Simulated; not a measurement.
# Molecular dynamics, with input and output: C₂H₅GaOS (part 1 of 2)

- system: C₂H₅GaOS
- method: RKS PBE-d3bjatm/def2-SVP

The geometry comes from this level: PBE0-D4/def2-TZVP. Figures and captions count atoms from 1; the log counts them from 0 in places.

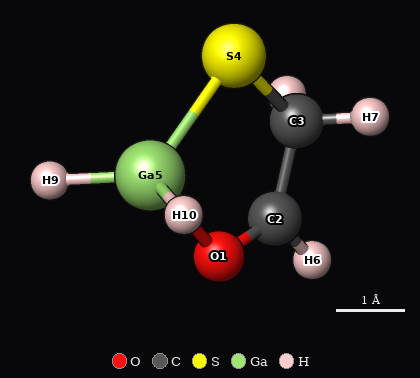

Figure 1. The input geometry (ball-and-stick view, seen at a tilt; atoms are numbered from 1 in the order of the input). Sticks mark near contacts. Bond lengths as drawn: C–C 1.48 Å, C–H 1.10 Å, C–O 1.22 Å, C–S 1.80 Å, Ga–H 1.57 Å, Ga–O 2.09 Å and Ga–S 2.30 Å.

### Input
```yaml
crystal:
  periodic: [false, false, false]
  atoms:
    - {symbol: O, position_ang: [0.177574, 0.787848, 1.036198]}
    - {symbol: C, position_ang: [0.380603, -0.412846, 1.050968]}
    - {symbol: C, position_ang: [0.184271, -1.312986, -0.102153]}
    - {symbol: S, position_ang: [-0.407915, -0.536366, -1.613104]}
    - {symbol: Ga, position_ang: [-0.493306, 1.605568, -0.768591]}
    - {symbol: H, position_ang: [0.737417, -0.866269, 1.988868]}
    - {symbol: H, position_ang: [1.146787, -1.821950, -0.257132]}
    - {symbol: H, position_ang: [-0.498133, -2.103932, 0.241013]}
    - {symbol: H, position_ang: [-1.926105, 2.122825, -0.398000]}
    - {symbol: H, position_ang: [0.698817, 2.538109, -1.178066]}
basis:
  gaussian: {orbitals: def2-SVP}
hamiltonian: {xc: {name: PBE}, dispersion: d3bjatm}
md: {timestep: 1 fs, n_steps: 20, ensemble: nve, temperature: 500, initial_velocities: maxwell_boltzmann, seed: 667}
```

Machine: 4 threads of AMD EPYC, 23 GiB of memory available, shared host.

Command:
```bash
dft run in.yaml --threads 4 --pin off --events-out ev --progress --plain --max-ram 10444MiB
```

### Log
```
Functional definition: PBE
  name "PBE"
  cite "Perdew, Burke & Ernzerhof, Phys. Rev. Lett. 77, 3865 (1996) doi:10.1103/PhysRevLett.77.3865"
  parent pbe
  parameter kappa = 0.804
  parameter beta = 0.06672455060314922
  exchange = pbe_x(kappa = kappa, mu = beta*pi^2/3)
  correlation = pbe_c(beta = beta)
1309 factors; their error is unknown
mean field evaluation 1: about -67379.4650 eV, gradient 5.5e1 eV
mean field evaluation 2: about -67368.6987 eV, gradient 9.2e1 eV
mean field evaluation 4: about -67385.4127 eV, gradient 8.5e0 eV
mean field evaluation 8: about -67385.5664 eV, gradient 2.4e-1 eV
mean field evaluation 16: about -67385.4998 eV, gradient 5.6e-4 eV
mean field -67385.49975714 eV, -2476.3714405427 hartree, gradient 1.2e-5 eV, S^2 0.000000; 0 other end points of the search recorded, 0 dependent functions left out
the calculation of the forces begins
reference -67385.49979867 eV, -2476.3714420689 hartree; 36, 36 occupied and 81, 81 virtual orbitals, 1309 factors
md step     0: t =     0.00 fs  T =   500.0 K  F+E_penalty+E_count = -67385.74293632 eV  E_kin = 0.517040 eV  conserved = -67385.22589633 eV  (30 SCF iters)
these checks for a lower state are left out or cut short: starts, cluster_reference, orbital_swaps, neighbouring_geometries, increment
1309 factors; their error is unknown
mean field -67385.46987305 eV, -2476.3703423228 hartree, gradient 2.1e-5 eV, S^2 0.000000; 0 other end points of the search recorded, 0 dependent functions left out
[... from here on the field's lines of each further geometry are left out, up to the last ...]
md step     1: t =     1.00 fs  T =   471.6 K  F+E_penalty+E_count = -67385.71278729 eV  E_kin = 0.487707 eV  conserved = -67385.22508035 eV  (31 SCF iters, 3 dispersion substeps)
md step     2: t =     2.00 fs  T =   428.2 K  F+E_penalty+E_count = -67385.66756092 eV  E_kin = 0.442826 eV  conserved = -67385.22473496 eV  (31 SCF iters, 3 dispersion substeps)
md step     3: t =     3.00 fs  T =   375.8 K  F+E_penalty+E_count = -67385.61330665 eV  E_kin = 0.388650 eV  conserved = -67385.22465636 eV  (31 SCF iters, 3 dispersion substeps)
md step     4: t =     4.00 fs  T =   318.0 K  F+E_penalty+E_count = -67385.55295974 eV  E_kin = 0.328866 eV  conserved = -67385.22409327 eV  (31 SCF iters, 3 dispersion substeps)
md step     5: t =     5.00 fs  T =   263.6 K  F+E_penalty+E_count = -67385.49586366 eV  E_kin = 0.272613 eV  conserved = -67385.22325020 eV  (31 SCF iters, 3 dispersion substeps)
md step     6: t =     6.00 fs  T =   224.4 K  F+E_penalty+E_count = -67385.45492968 eV  E_kin = 0.232039 eV  conserved = -67385.22289021 eV  (31 SCF iters, 3 dispersion substeps)
md step     7: t =     7.00 fs  T =   205.4 K  F+E_penalty+E_count = -67385.43568031 eV  E_kin = 0.212368 eV  conserved = -67385.22331250 eV  (32 SCF iters, 3 dispersion substeps)
md step     8: t =     8.00 fs  T =   200.6 K  F+E_penalty+E_count = -67385.43162609 eV  E_kin = 0.207461 eV  conserved = -67385.22416552 eV  (32 SCF iters, 3 dispersion substeps)
md step     9: t =     9.00 fs  T =   198.0 K  F+E_penalty+E_count = -67385.42961145 eV  E_kin = 0.204788 eV  conserved = -67385.22482310 eV  (32 SCF iters, 3 dispersion substeps)
md step    10: t =    10.00 fs  T =   188.4 K  F+E_penalty+E_count = -67385.41963014 eV  E_kin = 0.194794 eV  conserved = -67385.22483615 eV  (32 SCF iters, 3 dispersion substeps)
md step    11: t =    11.00 fs  T =   172.0 K  F+E_penalty+E_count = -67385.40199439 eV  E_kin = 0.177835 eV  conserved = -67385.22415903 eV  (32 SCF iters, 3 dispersion substeps)
md step    12: t =    12.00 fs  T =   158.8 K  F+E_penalty+E_count = -67385.38760707 eV  E_kin = 0.164243 eV  conserved = -67385.22336423 eV  (32 SCF iters, 3 dispersion substeps)
md step    13: t =    13.00 fs  T =   159.5 K  F+E_penalty+E_count = -67385.38835118 eV  E_kin = 0.164894 eV  conserved = -67385.22345707 eV  (32 SCF iters, 3 dispersion substeps)
md step    14: t =    14.00 fs  T =   172.8 K  F+E_penalty+E_count = -67385.40295878 eV  E_kin = 0.178663 eV  conserved = -67385.22429622 eV  (32 SCF iters, 3 dispersion substeps)
md step    15: t =    15.00 fs  T =   188.4 K  F+E_penalty+E_count = -67385.41945824 eV  E_kin = 0.194838 eV  conserved = -67385.22461979 eV  (31 SCF iters, 3 dispersion substeps)
md step    16: t =    16.00 fs  T =   201.5 K  F+E_penalty+E_count = -67385.43256703 eV  E_kin = 0.208365 eV  conserved = -67385.22420191 eV  (33 SCF iters, 3 dispersion substeps)
md step    17: t =    17.00 fs  T =   216.4 K  F+E_penalty+E_count = -67385.44768778 eV  E_kin = 0.223821 eV  conserved = -67385.22386700 eV  (33 SCF iters, 3 dispersion substeps)
md step    18: t =    18.00 fs  T =   237.3 K  F+E_penalty+E_count = -67385.46952230 eV  E_kin = 0.245394 eV  conserved = -67385.22412812 eV  (48 SCF iters, 3 dispersion substeps)
md step    19: t =    19.00 fs  T =   260.4 K  F+E_penalty+E_count = -67385.49406116 eV  E_kin = 0.269302 eV  conserved = -67385.22475951 eV  (34 SCF iters, 3 dispersion substeps)
the calculation of the forces begins
reference -67385.27218388 eV, -2476.3630773797 hartree; 36, 36 occupied and 81, 81 virtual orbitals, 1309 factors
1309 factors; their error is unknown
mean field evaluation 192: about -67383.9295 eV, gradient 2.6e1 eV
mean field -67385.27214242 eV, -2476.3630758560 hartree, gradient 1.2e-5 eV, S^2 0.000000; 1 other end points of the search recorded, 0 dependent functions left out
the calculation of the forces begins
reference -67385.27218388 eV, -2476.3630773797 hartree; 36, 36 occupied and 81, 81 virtual orbitals, 1309 factors
md step    20: t =    20.00 fs  T =   277.1 K  F+E_penalty+E_count = -67385.51165004 eV  E_kin = 0.286502 eV  conserved = -67385.22514804 eV  (31 SCF iters, 3 dispersion substeps)
```

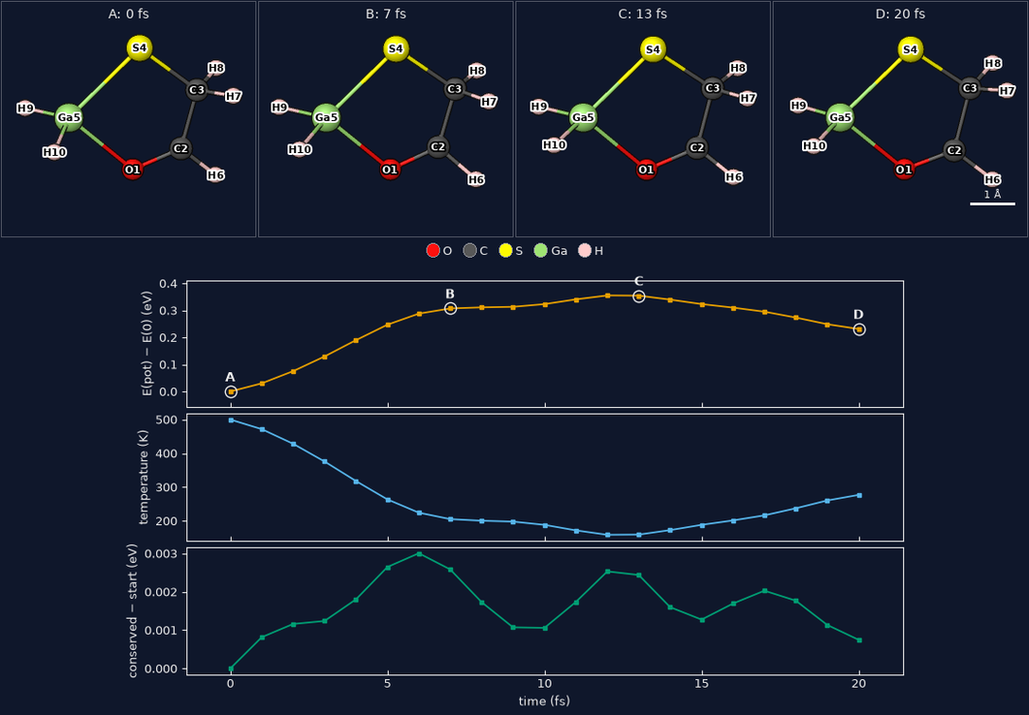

Figure 2. Frames of the molecular dynamics (ball-and-stick, seen at a tilt) above the curves, on which the letters mark them. The trajectory kept here has 21 frames over 20 fs. The temperature starts at 500 K, ranges from 159 to 500 K and averages 203 K over the second half. The potential energy ends 0.231 eV above its first value. The conserved quantity stays within 0.003 eV. After an unweighted best fit of the last frame on the first, the root-mean-square displacement is 0.13 Å, and H10 has moved furthest (0.24 Å).

```
Total energy: -67385.51169150 eV, -2476.3718791223 hartree
Atom 0 at     0.134796     0.770519     1.072238 Å, force     0.565454     0.363966    -0.006420 eV/Å
Atom 1 at     0.450062    -0.415043     1.059429 Å, force    -0.329534    -1.915240     0.250220 eV/Å
Atom 2 at     0.130894    -1.371769    -0.084138 Å, force     0.956707     0.754159    -0.167327 eV/Å
Atom 3 at    -0.399167    -0.511026    -1.597051 Å, force    -0.099526    -0.611649    -0.438964 eV/Å
Atom 4 at    -0.489619     1.610905    -0.783982 Å, force    -0.831040     0.672452    -0.043006 eV/Å
Atom 5 at     1.001278    -0.884922     1.949888 Å, force    -0.437925     0.513135    -0.438954 eV/Å
Atom 6 at     1.070861    -1.932234    -0.301583 Å, force     0.349301     0.248752     0.047099 eV/Å
Atom 7 at    -0.490885    -2.255494     0.172331 Å, force    -0.546410     0.332457     0.510217 eV/Å
Atom 8 at    -1.986177     2.055747    -0.391091 Å, force     0.310851    -0.036929     0.027143 eV/Å
Atom 9 at     0.517795     2.712252    -1.366305 Å, force     0.062121    -0.321101     0.259991 eV/Å
Dipole moment:     0.404247    -0.657484     0.631319 e Å
```

### Trajectory as extended XYZ (Å, eV, eV/Å), 21 frames, from step=0 to step=20
```
10
Properties=species:S:1:pos:R:3:forces:R:3 step=0 time_fs=0.0 energy=-67385.74294 temperature=500.0
O     0.1776    0.7878    1.0362   -0.1880   1.3585   0.1237
C     0.3806   -0.4128    1.0510    0.1458  -0.9768  -0.0536
C     0.1843   -1.3130   -0.1022   -0.0990   0.3782  -0.1101
S    -0.4079   -0.5364   -1.6131   -0.1467  -0.1245  -0.5427
Ga   -0.4933    1.6056   -0.7686   -0.0649   0.2220  -0.0981
H     0.7374   -0.8663    1.9889    0.2052  -0.2729   0.5318
H     1.1468   -1.8219   -0.2571    0.4796  -0.3040  -0.0527
H    -0.4981   -2.1039    0.2410   -0.3111  -0.4406   0.1865
H    -1.9261    2.1228   -0.3980   -0.1574   0.0572   0.0511
H     0.6988    2.5381   -1.1781    0.1366   0.1029  -0.0359
10
Properties=species:S:1:pos:R:3:forces:R:3 step=1 time_fs=1.0 energy=-67385.71279 temperature=471.6
O     0.1761    0.7818    1.0390   -0.3670   2.1142   0.0147
C     0.3778   -0.4105    1.0452    0.3299  -1.4097  -0.2109
C     0.1796   -1.3180   -0.0992   -0.0568   0.3155  -0.1355
S    -0.4070   -0.5331   -1.6111   -0.1548  -0.2232  -0.5135
Ga   -0.4925    1.6047   -0.7693   -0.1440   0.4775  -0.1232
H     0.7786   -0.8485    1.9592    0.2864  -0.5003   0.8937
H     1.1644   -1.7992   -0.2480    0.2378  -0.3119  -0.0364
H    -0.5020   -2.1085    0.2652   -0.1467  -0.3589   0.0305
H    -1.9391    2.1340   -0.4044    0.0177  -0.0246   0.0279
H     0.6829    2.5778   -1.2021   -0.0025  -0.0787   0.0527
10
Properties=species:S:1:pos:R:3:forces:R:3 step=2 time_fs=2.0 energy=-67385.66756 temperature=428.2
O     0.1745    0.7770    1.0418   -0.5151   2.6703  -0.0728
C     0.3753   -0.4093    1.0393    0.6137  -1.8086  -0.0342
C     0.1749   -1.3228   -0.0964    0.0361   0.1182  -0.1434
S    -0.4062   -0.5299   -1.6093   -0.1620  -0.3253  -0.4850
Ga   -0.4917    1.6038   -0.7700   -0.2248   0.7328  -0.1499
H     0.8226   -0.8355    1.9382    0.2343  -0.5604   0.9047
H     1.1843   -1.7794   -0.2393   -0.1144  -0.2726  -0.0056
H    -0.5073   -2.1164    0.2897    0.0787  -0.1928  -0.1592
H    -1.9520    2.1450   -0.4106    0.1796  -0.1031   0.0072
H     0.6669    2.6167   -1.2257   -0.1261  -0.2583   0.1384
10
Properties=species:S:1:pos:R:3:forces:R:3 step=3 time_fs=3.0 energy=-67385.61331 temperature=375.8
O     0.1725    0.7738    1.0445   -0.6083   2.9317  -0.1379
C     0.3732   -0.4096    1.0334    1.0025  -2.0694   0.4432
C     0.1702   -1.3276   -0.0936    0.1457  -0.0928  -0.1465
S    -0.4054   -0.5268   -1.6077   -0.1684  -0.4288  -0.4601
Ga   -0.4909    1.6031   -0.7707   -0.3055   0.9638  -0.1739
H     0.8688   -0.8278    1.9257    0.0131  -0.4641   0.5971
H     1.2032   -1.7622   -0.2306   -0.4646  -0.2350   0.0179
H    -0.5118   -2.1262    0.3126    0.2916  -0.0151  -0.3455
H    -1.9631    2.1549   -0.4167    0.3105  -0.1719  -0.0071
H     0.6497    2.6531   -1.2479   -0.2168  -0.4183   0.2129
10
Properties=species:S:1:pos:R:3:forces:R:3 step=4 time_fs=4.0 energy=-67385.55296 temperature=318.0
O     0.1702    0.7723    1.0472   -0.6308   2.8507  -0.1843
C     0.3720   -0.4115    1.0278    1.4095  -2.0642   1.0353
C     0.1657   -1.3323   -0.0910    0.2402  -0.2265  -0.1589
S    -0.4047   -0.5238   -1.6061   -0.1735  -0.5314  -0.4394
Ga   -0.4901    1.6025   -0.7714   -0.3823   1.1523  -0.1901
H     0.9151   -0.8246    1.9190   -0.3122  -0.2930   0.1554
H     1.2175   -1.7473   -0.2218   -0.7198  -0.2296   0.0188
H    -0.5136   -2.1362    0.3323    0.4355   0.1150  -0.4949
H    -1.9712    2.1633   -0.4229    0.3997  -0.2268  -0.0128
H     0.6304    2.6856   -1.2681   -0.2662  -0.5464   0.2708
10
Properties=species:S:1:pos:R:3:forces:R:3 step=5 time_fs=5.0 energy=-67385.49586 temperature=263.6
O     0.1674    0.7726    1.0497   -0.5801   2.4480  -0.2186
C     0.3719   -0.4151    1.0230    1.7231  -1.7360   1.5563
C     0.1613   -1.3373   -0.0885    0.2980  -0.2351  -0.1908
S    -0.4040   -0.5210   -1.6047   -0.1766  -0.6311  -0.4222
Ga   -0.4895    1.6021   -0.7722   -0.4510   1.2859  -0.1947
H     0.9585   -0.8242    1.9138   -0.6362  -0.1286  -0.2354
H     1.2250   -1.7345   -0.2127   -0.8270  -0.2665  -0.0094
H    -0.5112   -2.1450    0.3472    0.4805   0.1633  -0.5852
H    -1.9755    2.1694   -0.4292    0.4416  -0.2648  -0.0089
H     0.6086    2.7128   -1.2857   -0.2722  -0.6352   0.3087
```

Timing: the run behind this (10 atoms in its input) took 24 s of wall time on 4 threads of AMD EPYC 7B13. The machine was shared, and the program was a development build.
